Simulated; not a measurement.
# Which band structure is which?

CsSnBr₃ and CsPbBr₃ in one structure type (Pm3̄m), both from an r²SCAN calculation by the program. They differ in one element alone, Sn and Pb, which stand in one column of the periodic table. Each panel has its zero at its own valence-band top.

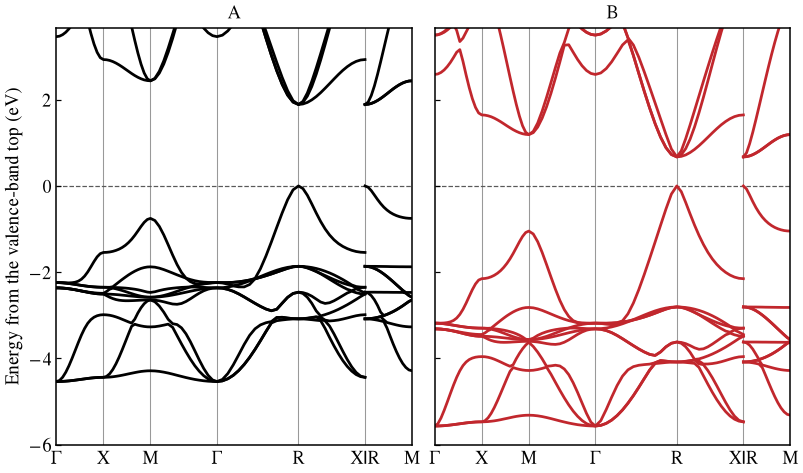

**Which panel shows which compound? The gap rises down the column in these runs.**

A is CsPbBr₃ and B is CsSnBr₃.

```
compound  a (Å)  gap on the path (eV)    kind  valence top  conduction bottom
 CsSnBr₃   5.84                  0.67  direct            R                  R
 CsPbBr₃   5.87                  1.89  direct            R                  R
```

Both gaps are direct on this path. Spin–orbit coupling is left out, which matters most for the heaviest of them.

Wall times of the underlying runs (SCF, bands and DOS, r2SCAN, 5 atoms, k-mesh 4×4×4, cutoff 500 eV, dense mesh 8×8×8), all on 2 threads of Arm Neoverse V2, shared host:

| formula | wall time |
| --- | --- |
| CsSnBr3 | 37 s |
| CsPbBr3 | 38 s |
